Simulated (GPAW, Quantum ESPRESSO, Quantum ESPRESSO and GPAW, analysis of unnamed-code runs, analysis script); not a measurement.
**Do two programs agree on V_Cl in LiCl (Fm-3m)? (Quantum ESPRESSO and GPAW)**

Aim: the levels of V_Cl in LiCl (Fm-3m) from two independent programs, on the same model: a cell of 54 host atoms with 1 Cl taken out. One script applies the same correction to both.

Program: Quantum ESPRESSO and GPAW. Level of theory: two programs on one cell. Results are calculated unless marked as measured.

**1. Set-up**

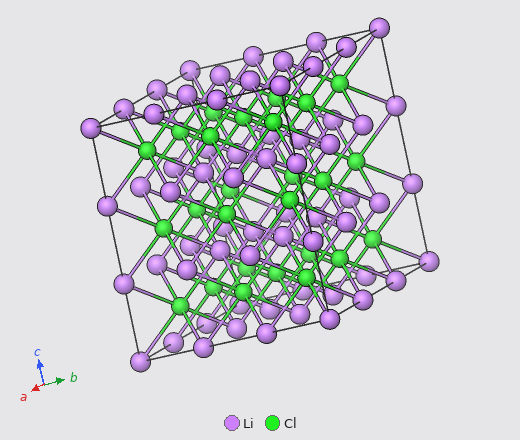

Start, viewed slightly off an axis; lithium purple, chlorine green. Bonds to atoms that aren't drawn are left out. Some periodic images of atoms are drawn too.

The cell holds 53 atoms: 27 Li and 26 Cl. Its edges and angles: a = 10.740 Å, b = 10.740 Å, c = 10.740 Å, α = 60.0°, β = 60.0°, γ = 60.0°. It derives from LiCl (space group Fm-3m). Nearest the centre at fractional (0.500, 0.500, 0.500): Li46 at 2.53 Å, Li50 at 2.53 Å, Li34 at 2.53 Å, Li28 at 2.53 Å, Li44 at 2.53 Å, Li32 at 2.53 Å, Cl26 at 3.58 Å, Cl24 at 3.58 Å.

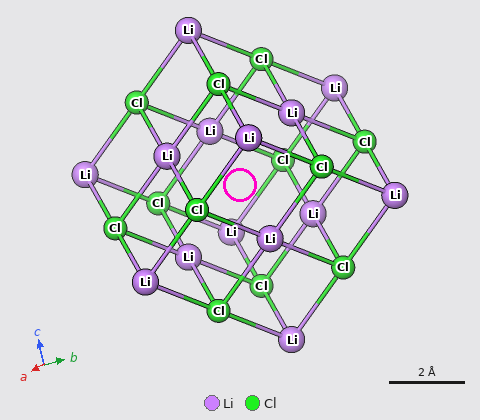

The atoms within 5 Å of the centre. A ring marks the centre wherever it is empty.

Structure file:

```xyz
53
Lattice="0.0000 7.5947 7.5947 7.5947 0.0000 7.5947 7.5947 7.5947 0.0000" Properties=species:S:1:pos:R:3 pbc="T T T"
Li    0.0000    0.0000    0.0000
Cl    2.5316    2.5316    2.5316
Li    2.5316    2.5316    0.0000
Cl    5.0631    5.0631    2.5316
Li    5.0631    5.0631    0.0000
Cl    7.5947    7.5947    2.5316
Li    2.5316    0.0000    2.5316
Cl    5.0631    2.5316    5.0631
Li    5.0631    2.5316    2.5316
Cl    7.5947    5.0631    5.0631
Li    7.5947    5.0631    2.5316
Cl   10.1262    7.5947    5.0631
Li    5.0631    0.0000    5.0631
Cl    7.5947    2.5316    7.5947
Li    7.5947    2.5316    5.0631
Cl   10.1262    5.0631    7.5947
Li   10.1262    5.0631    5.0631
Cl   12.6578    7.5947    7.5947
Li    0.0000    2.5316    2.5316
Cl    2.5316    5.0631    5.0631
Li    2.5316    5.0631    2.5316
Cl    5.0631    7.5947    5.0631
Li    5.0631    7.5947    2.5316
Cl    7.5947   10.1262    5.0631
Li    2.5316    2.5316    5.0631
Cl    5.0631    5.0631    7.5947
Li    5.0631    5.0631    5.0631
Li    7.5947    7.5947    5.0631
Cl   10.1262   10.1262    7.5947
Li    5.0631    2.5316    7.5947
Cl    7.5947    5.0631   10.1262
Li    7.5947    5.0631    7.5947
Cl   10.1262    7.5947   10.1262
Li   10.1262    7.5947    7.5947
Cl   12.6578   10.1262   10.1262
Li    0.0000    5.0631    5.0631
Cl    2.5316    7.5947    7.5947
Li    2.5316    7.5947    5.0631
Cl    5.0631   10.1262    7.5947
Li    5.0631   10.1262    5.0631
Cl    7.5947   12.6578    7.5947
Li    2.5316    5.0631    7.5947
Cl    5.0631    7.5947   10.1262
Li    5.0631    7.5947    7.5947
Cl    7.5947   10.1262   10.1262
Li    7.5947   10.1262    7.5947
Cl   10.1262   12.6578   10.1262
Li    5.0631    5.0631   10.1262
Cl    7.5947    7.5947   12.6578
Li    7.5947    7.5947   10.1262
Cl   10.1262   10.1262   12.6578
Li   10.1262   10.1262   10.1262
Cl   12.6578   12.6578   12.6578
```

Known beforehand: the electronic dielectric constant, 3.07, and the static one, 11.74, from a response run on this crystal (DFPT, PBEsol, ph.x of Quantum ESPRESSO) at that run's own cell.

The cell's shortest repeat is 10.7 Å.

**2. Quantum ESPRESSO: the charge states**

Each charge needs its own total energy at its own relaxed structure. The first state starts from small random displacements of the atoms near the defect, and the others from the structure of a charge already relaxed. A uniform background keeps charged cells neutral.

Method: Quantum ESPRESSO plane-wave DFT, PBEsol, GBRV 1.5 PBEsol potentials. One state in full; the table below says how the others differ.

Input file pw.in:

```
&CONTROL
  calculation = 'relax'
  prefix = 'pwscf'
  outdir = './tmp'
  pseudo_dir = './pseudo'
  tprnfor = .true.
  disk_io = 'low'
  nstep = 70
  forc_conv_thr = 0.00078
  etot_conv_thr = 0.0001
/
&SYSTEM
  ibrav = 0
  nat = 53
  ntyp = 2
  ecutwfc = 40
  ecutrho = 324
  nbnd = 136
  occupations = 'fixed'
  tot_charge = -1
  nosym = .true.
/
&ELECTRONS
  conv_thr = 5d-08
  electron_maxstep = 100
  mixing_beta = 0.5
/
&IONS
  ion_dynamics = 'bfgs'
/
ATOMIC_SPECIES
Li     6.9400 li_pbesol_v1.4.uspp.F.UPF
Cl    35.4500 cl_pbesol_v1.4.uspp.F.UPF
CELL_PARAMETERS angstrom
   0.0000000000    7.5946750278    7.5946750278
   7.5946750278    0.0000000000    7.5946750278
   7.5946750278    7.5946750278    0.0000000000
ATOMIC_POSITIONS crystal
Li     0.0000000000    0.0000000000    0.0000000000
Cl     0.1666666667    0.1666666667    0.1666666667
[... 13 atom lines left out ...]
Cl     0.1683201779    0.8317871849    0.5043174069
[... 5 atom lines left out ...]
Cl     0.5055031425    0.1659851675    0.4968927146
[... 1 atom line left out ...]
Cl     0.5055033345    0.1661593013    0.8312349107
[... 1 atom line left out ...]
Cl     0.4959189489    0.4976913319    0.1705485786
[... 1 atom line left out ...]
Li     0.3298165255    0.3327606208    0.6653733706
Cl     0.4978147699    0.5038713719    0.8291616759
[... 2 atom lines left out ...]
Li     0.3303415304    0.6641512606    0.3386266658
[... 1 atom line left out ...]
Li     0.3368221507    0.6676568545    0.6612522466
[... 9 atom lines left out ...]
Li     0.6664364027    0.3321850688    0.3385514805
Cl     0.8306992588    0.4989072459    0.4981040142
Li     0.6711828249    0.3350107921    0.6642602443
[... 3 atom lines left out ...]
Li     0.6680542376    0.6677206310    0.3277924660
[... 2 atom lines left out ...]
Cl     0.8333333333    0.8333333333    0.8333333333
K_POINTS crystal
1
0.25 0.25 0.25 1.0
```

Input file pp_potential.in:

```
&INPUTPP
  prefix = 'pwscf'
  outdir = './tmp'
  filplot = 'potential.dat'
  plot_num = 11
/
&PLOT
  nfile = 1
  filepp(1) = 'potential.dat'
  iflag = 3
  output_format = 6
  fileout = 'potential.cube'
/
```

Launch:

```console
> OMP_NUM_THREADS=1 mpirun -n 4 pw.x -in pw.in > pw.out
> OMP_NUM_THREADS=1 mpirun -n 4 pp.x -in pp_potential.in > pp_potential.out
```

Log:

```text
[shortened: banners, details of potentials and solvers, and blank lines are left out]
     bravais-lattice index     =            0
     lattice parameter (alat)  =      20.2966  a.u.
     unit-cell volume          =    5912.2690 (a.u.)^3
     number of atoms/cell      =           53
     number of atomic types    =            2
     number of electrons       =       264.00
     number of Kohn-Sham states=          136
     kinetic-energy cutoff     =      40.0000  Ry
     charge density cutoff     =     324.0000  Ry
     scf convergence threshold =      5.0E-08
     mixing beta               =       0.5000
     number of iterations used =            8  plain     mixing
     energy convergence thresh.=      1.0E-04
     force convergence thresh. =      7.8E-04
     Exchange-correlation= SLA  PW   PSX  PSC
                           (   1   4  10   8   0   0   0)
     nstep                     =           70
     crystal axes: (cart. coord. in units of alat)
               a(1) = (   0.000000   0.707107   0.707107 )
[...]
total energy              =   -1257.73492304 Ry
     estimated scf accuracy    <          8.6E-09 Ry
     iteration #  7     ecut=    40.00 Ry     beta= 0.50
[...]
k = 0.1768 0.1768 0.1768 ( 25296 PWs)   bands (ev):
   -41.1835 -41.1817 -41.1810 -41.1791 -41.1751 -41.1746 -41.1732 -41.1724
[...]
highest occupied, lowest unoccupied level (ev):     5.9146    8.3082
!    total energy              =   -1257.73492304 Ry
     estimated scf accuracy    <          2.7E-10 Ry
[...]
convergence has been achieved in   7 iterations
     Forces acting on atoms (cartesian axes, Ry/au):
     atom    1 type  1   force =    -0.00008547   -0.00016023   -0.00007002
[...]
Total force =     0.002030     Total SCF correction =     0.000048
[...]
bfgs converged in  18 scf cycles and  17 bfgs steps
[...]
End of BFGS Geometry Optimization
     Final energy             =   -1257.7349230423 Ry
[...]
ATOMIC_POSITIONS (crystal)
Li               0.0004587216       -0.0000649376        0.0002066499
[...]
JOB DONE.
```

Wall time 18 min (4 MPI ranks of Arm Neoverse V2, shared host); peak memory 2.9 GiB.

The runs, on 4 MPI ranks of Arm Neoverse V2, shared host:

```
charge  moment held (μB)                k-points  occupations    outcome  force calls  largest force component (eV/Å)    time
    −1           no spin  one point at (¼, ¼, ¼)        fixed  converged           18                          0.0093  18 min
    +1           no spin  one point at (¼, ¼, ¼)        fixed  converged           17                           0.019  17 min
     0                 1  one point at (¼, ¼, ¼)        fixed  converged           17                           0.019  34 min
```

**3. GPAW: the charge states**

Each charge needs its own total energy at its own relaxed structure. GPAW starts from the structures that Quantum ESPRESSO relaxed in the same cell. A uniform background keeps charged cells neutral.

Method: GPAW plane-wave PAW DFT, PBEsol. One state in full; the table below says how the others differ.

Input file run.py:

```python
import numpy as np
from ase.io import read, write
from ase.parallel import parprint, world
from gpaw import GPAW, PW
from gpaw import setup_paths
from ase.optimize import BFGS

setup_paths.insert(0, '.')
atoms = read('POSCAR')
calc = GPAW(mode=PW(550),
            xc='PBEsol',
            kpts=[[0.25, 0.25, 0.25]],
            charge=-1,
            occupations={'name': 'fermi-dirac', 'width': 0.001},
            nbands=113,
            convergence={'density': 1e-05, 'forces': 0.001},
            maxiter=150,
            symmetry='off',
            txt='gpaw.txt')
atoms.calc = calc
opt = BFGS(atoms, trajectory='relax.traj', logfile='-')
done = opt.run(fmax=0.02, steps=80)
parprint('Converged:', done)
energy = atoms.get_potential_energy()
forces = atoms.get_forces()
parprint(f'Energy: {energy:.6f} eV, largest force {np.linalg.norm(forces, axis=1).max():.4f} eV/A')
calc.write('gs.gpw')
write('final.xyz', atoms)
for s in range(calc.get_number_of_spins()):
    parprint('Levels (eV), spin', s, calc.get_eigenvalues(kpt=0, spin=s)[-16:].round(3))
field = calc.get_electrostatic_potential()
if world.rank == 0:
    np.save('potential.npy', field)
field = calc.get_pseudo_density()
if world.rank == 0:
    np.save('density.npy', field)
```

Input file POSCAR:

```
Li Cl Li Cl Li Cl Li Cl Li Cl Li Cl Li Cl Li Cl Li Cl Li Cl Li Cl Li Cl Li Cl Li Cl Li Cl Li Cl Li Cl Li Cl Li Cl Li Cl Li Cl Li Cl Li Cl Li Cl Li Cl Li Cl
 1.0000000000000000
    -0.0000000000000000    7.5946750279111148    7.5946750279111148
     7.5946750279111148   -0.0000000000000000    7.5946750279111148
     7.5946750279111148    7.5946750279111148   -0.0000000000000000
 Li  Cl  Li  Cl  Li  Cl  Li  Cl  Li  Cl  Li  Cl  Li  Cl  Li  Cl  Li  Cl  Li  Cl  Li  Cl  Li  Cl  Li  Cl  Li  Cl  Li  Cl  Li  Cl  Li  Cl  Li  Cl  Li  Cl  Li  Cl  Li  Cl  Li  Cl  Li  Cl  Li  Cl  Li  Cl  Li  Cl 
   1   1   1   1   1   1   1   1   1   1   1   1   1   1   1   1   1   1   1   1   1   1   1   1   1   1   2   1   1   1   1   1   1   1   1   1   1   1   1   1   1   1   1   1   1   1   1   1   1   1   1   1
Direct
  0.0004587215978145 -0.0000649376160519  0.0002066499022313
  0.1672886820816480  0.1670462450091594  0.1667442815615528
[... 9 atom lines left out ...]
  0.1657791115666356  0.4999771832425594  0.8342137054583647
[... 3 atom lines left out ...]
  0.1659108905375711  0.8339489925780140  0.5000859657848263
[... 7 atom lines left out ...]
  0.5002744879728005  0.1655136638827601  0.8341913433751809
[... 1 atom line left out ...]
  0.4997627616719788  0.4997654233404640  0.1657369919396706
[... 1 atom line left out ...]
  0.3544923030390393  0.3536618068718760  0.6458926006833219
[... 2 atom lines left out ...]
  0.5001240547764191  0.8343953999127830  0.1654895400626868
  0.3547972856826193  0.6444184217443335  0.3554567393197970
[... 1 atom line left out ...]
  0.3566778062876365  0.6441778607062663  0.6435975214006759
[... 4 atom lines left out ...]
  0.8344757620303239  0.1654483480399908  0.5001821458690369
[... 4 atom lines left out ...]
  0.6444710222712696  0.3554249535628921  0.3559923854937572
[... 1 atom line left out ...]
  0.6455666482111558  0.3549408120107324  0.6450428107345987
[... 3 atom lines left out ...]
  0.6458433632612638  0.6458358885837353  0.3536408508912964
[... 2 atom lines left out ...]
  0.8332427518827559  0.8328909891405145  0.8329780975103376
```

Launch:

```console
> gpaw-setup -f PBEsol Cl Li
> OMP_NUM_THREADS=1 mpirun -n 4 gpaw python run.py > stdout
```

Log:

```text
[shortened: banners, details of potentials and solvers, and blank lines are left out]
Input parameters:
  mode=PW(ecut=550.0),
  charge=-1,
  convergence={'density': 1e-05, 'forces': 0.001},
  kpts=KPoints(kpts=array([[0.25, 0.25, 0.25]])),
  maxiter=150,
  nbands=113,
  occupations=Occupations(name='fermi-dirac', width=0.001),
  symmetry=Symmetry(point_group=False, time_reversal=False),
  xc=XC(name='PBEsol')
Atoms  # Å, Bohr magnetons
|    | symbol |         x |         y |         z |    initial magnetic moments |
|  0 |     Li |  0.001076 |  0.005053 |  0.002991 | ( 0.0000,  0.0000,  0.0000) |
[...]
Unit cell  # Å
| periodic |         x |         y |         z |   lengths |    angles |
|      yes | -0.000000 |  7.594675 |  7.594675 | 10.740492 | 60.000000 |
|      yes |  7.594675 | -0.000000 |  7.594675 | 10.740492 | 60.000000 |
|      yes |  7.594675 |  7.594675 | -0.000000 | 10.740492 | 60.000000 |
[...]
|iter:   1| | -193.169053 | -0.71 |       |      |
|iter:   2| | -193.142436 | -2.10 | -1.34 |      |
|iter:   3| | -192.911627 | -2.20 | -1.36 |      |
|iter:   4| | -192.900710 | -2.59 | -1.80 |      |
[...]
|iter:   9| | -192.905421c| -7.95c| -4.35 |      |
|iter:  10| | -192.905421c| -8.20c| -4.79 |      |
|iter:  11| | -192.905421c| -8.81c| -5.62c|      |
|iter:  12| | -192.905421c| -9.46c| -6.04c|-3.85c|
Converged in 12 steps
[...]
Energy contributions relative to reference atoms: (reference = -331366.677498)
Energy contributions:
  Kinetic:         233.868514
  Coulomb:        -226.314558
  Zero:              0.738951
  External:          0.000000
  Xc:             -201.198328
  Entropy:          -0.000000
[...]
Free energy:    -192.905421
  Extrapolated:   -192.905421
[...]
Fermi level: 5.647
[...]
| band index |      eig [eV] | occ [0-2] |
|          0 |       -12.700 |     2.000 |
[...]
Gap: 2.386 eV
[...]
Forces  # eV/Ang
|        x |        y |        z |
| -0.00226 | -0.00429 | -0.00186 |  # Li   0
[key lines of the parts left out:]
dipole moment: (-7.673829, -42.462842, -16.267771)  # |e|*Ang
```

Hardware: 4 MPI ranks.

The runs, on 4 MPI ranks of Arm Neoverse V2, shared host:

| charge | moment held (μB) | k-points | occupations | outcome | force calls | largest force component (eV/Å) |
| --- | --- | --- | --- | --- | --- | --- |
| −1 | no spin | one point at (¼, ¼, ¼) | 0.001 eV wide | converged | 1 | 0.010 |
| +1 | no spin | one point at (¼, ¼, ¼) | 0.001 eV wide | converged | 4 | 0.015 |
| 0 | 1 | one point at (¼, ¼, ¼) | 0.001 eV wide | converged | 1 | 0.014 |

**4. Corrections**

A charged cell interacts with its periodic copies and the background. The energy of a point charge, screened by the host's static dielectric constant, removes the leading part. The potential at far atoms (Gaussian weight of 0.7 Å), less the host's and less the model's, gives a shift, which enters times the charge. Each program has its own host run, band edges and elemental references.

Quantum ESPRESSO, by state, in eV:

| charge | moment (μB) | energy over the host, electrons at the valence top | point-charge term | shift at far sites | its spread | correction |
| --- | --- | --- | --- | --- | --- | --- |
| −1 | 0 | 460.466 | 0.185 | -0.231 | 0.039 | 0.416 |
| +1 | 0 | 451.804 | 0.185 | -0.215 | 0.042 | -0.030 |
| 0 | 1 | 456.088 | 0.000 | -0.225 | 0.004 | 0.000 |

GPAW, by state, in eV:

```
charge  moment (μB)  energy over the host, electrons at the valence top  point-charge term  shift at far sites  its spread  correction
    −1            0                                              10.690              0.185              -0.210       0.038       0.395
    +1            0                                               2.000              0.185              -0.193       0.038      -0.008
     0            1                                               6.293              0.000              -0.203       0.004       0.000
```

**5. Side by side**

Gap and levels in eV, each from its own valence top; in brackets without the correction:

| program | gap | (+1/0) | (0/−1) |
| --- | --- | --- | --- |
| Quantum ESPRESSO | 6.351 | 4.314 (4.284) | 4.794 (4.378) |
| GPAW | 6.351 | 4.301 (4.293) | 4.792 (4.397) |

Formation energies in eV, Fermi level at the valence top, the exchanged atoms taken from or given to their elements:

```csv
charge,Quantum ESPRESSO,GPAW,difference
+1,0.111,0.129,0.018
0,4.425,4.430,0.005
−1,9.220,9.222,0.002
```

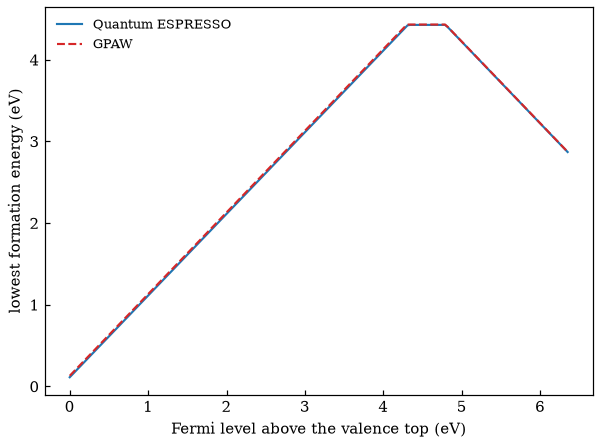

Lowest formation energy against the Fermi level, by program.

**6. What came out**

* difference in the gap: 0.000 eV
* largest difference in a level: 0.013 eV
* largest difference in a formation energy: 0.018 eV

In words: The corrected levels differ by at most 0.013 eV, at (+1/0), the gaps by 0.000 eV and the formation energies by 0.018 eV. Quantum ESPRESSO gives (+1/0) at 4.31 and (0/−1) at 4.79 eV above the valence top, in a gap of 6.35 eV (charges −1 to +1 were run). GPAW gives (+1/0) at 4.30 and (0/−1) at 4.79 eV above the valence top, in a gap of 6.35 eV (charges −1 to +1 were run). From the first structures the second relaxations gained at most 0.001 eV. The remarks that follow take the numbers of Quantum ESPRESSO. At this k-point the host supercell misses the unit cell's energy on a dense mesh by 0.016 eV an atom, so the levels may move on a mesh. Under Li-rich conditions the lowest formation energy of the charges run is negative for Fermi levels from 0.00 to 3.66 eV and from 5.45 to 6.35 eV. The elemental reference is the Cl2 molecule, taken at 0 K, with no correction of the binding and no zero-point energy. Core time for the states listed: 4.6 h with Quantum ESPRESSO, the first from displaced ideal sites and the others chained to it, on shared hosts. Agreement tests the programs, not the model: both share the functional, the cell, the sampling and the correction. What this leaves open: one k-point off the zone centre stands for the whole zone; PBEsol makes the gap too small and tends to spread out bound carriers.

[Logs are printed without paths, hosts, clocks, repeated set-up lines and the standing remarks that a program may print on its own settings, such as how far it seeks lower states.]

[Hosts, paths, dates, database ids (printed as entryN), source tags and the programs' standing remarks are cut or masked in the printed files.]

[Where a table of states has a column of steps, it counts the stored structures, which are thinned; the runs took as many ionic steps or more.]

[For some hosts the program warned that the k-mesh of the response run may be too coarse for force constants and the static dielectric constant; such warnings are not shown here.]

[This study's Quantum ESPRESSO runs used version 7.5.]
